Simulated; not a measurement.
**KF: density, localisation and related maps**

Input

```
crystal:
  lattice:
    - [2.65418744043, 2.65418744043, 0.0]
    - [-2.65418744043, 2.65418744043, 0.0]
    - [0.0, 2.65418744043, 2.65418744043]
  atoms:
    - { symbol: K, position: [0.0, 0.0, 0.0] }
    - { symbol: F, position: [0.5, 0.5, 0.0] }
kpoints:
  mp_grid: { grid: [8, 8, 8] }
scf:
  occupations: { method: fixed }
hamiltonian:
  xc: pbesol
  pseudopotentials: { kind: paw }
relax:
  f_tol: 0.002
  max_steps: 80
  cell: { p_target: 2 }
output:
  forces: true
  stress: true
  write_density: true
  write_potential: true
  elf: true
  volumetric_format: npy
```

Run with:

```sh
dft run input.yaml --threads 1 --pin off --max-ram 3072MiB --backend cpu --events-out ev --progress --plain --runs-dir out
```

Below, planes, directions and counts refer to the conventional cell (a = 5.21 Å, b = 5.21 Å, c = 5.21 Å, α = 90.00°, β = 90.00°, γ = 90.00°).

The fields are those of the run's last geometry, not of the input's.

Space group Fm-3m.

The calculation used an electronic-structure code, DFT, PBEsol, PAW with the program's default frozen-core files, scalar-relativistic; relaxation of cell and atoms.

Core electrons are frozen (PAW), and the valence fields are smoothed inside the atomic spheres.

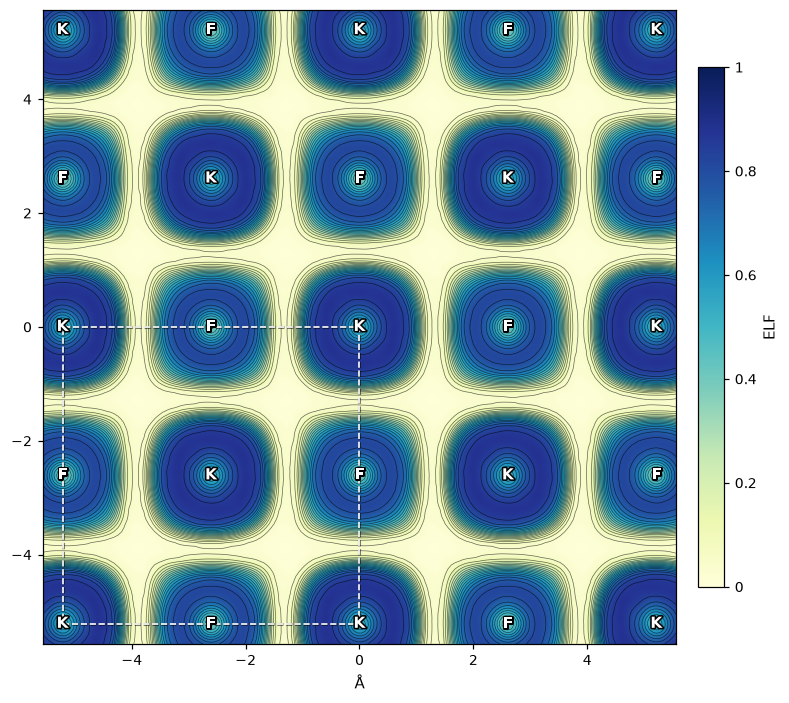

Figure 1. ELF on the (100) plane of the conventional cell.

Describe what can be read from this map.

- The section cuts through K and F sites.
- K–F (2.61 Å): the ELF is about 0.05 at the midpoint (an ionic contact with no shared pair).
- The features right at K lie inside the PAW spheres, where the map follows smoothed inner orbitals and isn't to be read closely.

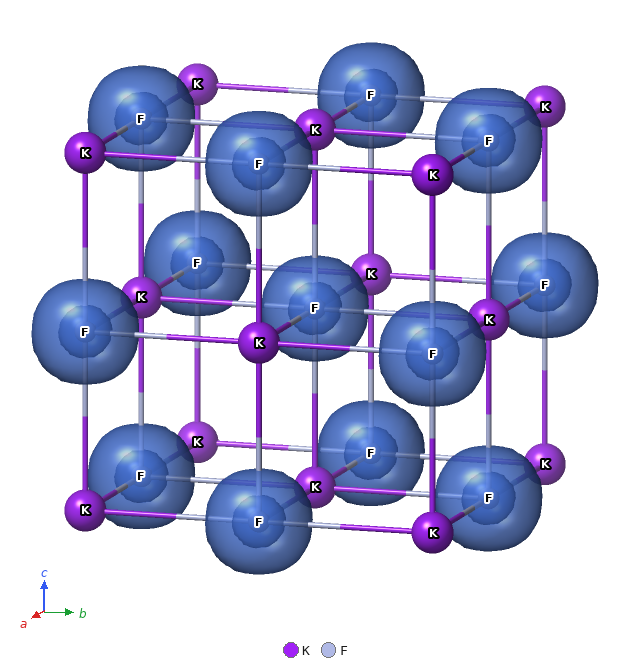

Figure 2. Isosurface of the electron localisation function at 0.75 (blue), seen slightly off an axis. Only the valence region is drawn (cores and ρ < 0.01 e/Å³ removed). Sticks mark near contacts.

Where are the electrons localised?

At this value the surface marks out four regions wrapped around F (the valence shell of each), counted in one cell of 8 atoms. Any copies at cell faces, edges or corners count once.

Metal or insulator at this level of theory?

It is gapped, with a Kohn–Sham gap of 6.4 eV on the k-point mesh (the band edges may lie off the mesh, which would make the gap smaller).

The PBEsol relaxation behind this (2 atoms in its input) needed 2.7 s (wall time) on one thread of Intel Xeon 6975P-C (Granite Rapids), with a peak memory of 0.36 GiB. The host was shared, so the time is rough. The program was a development build.
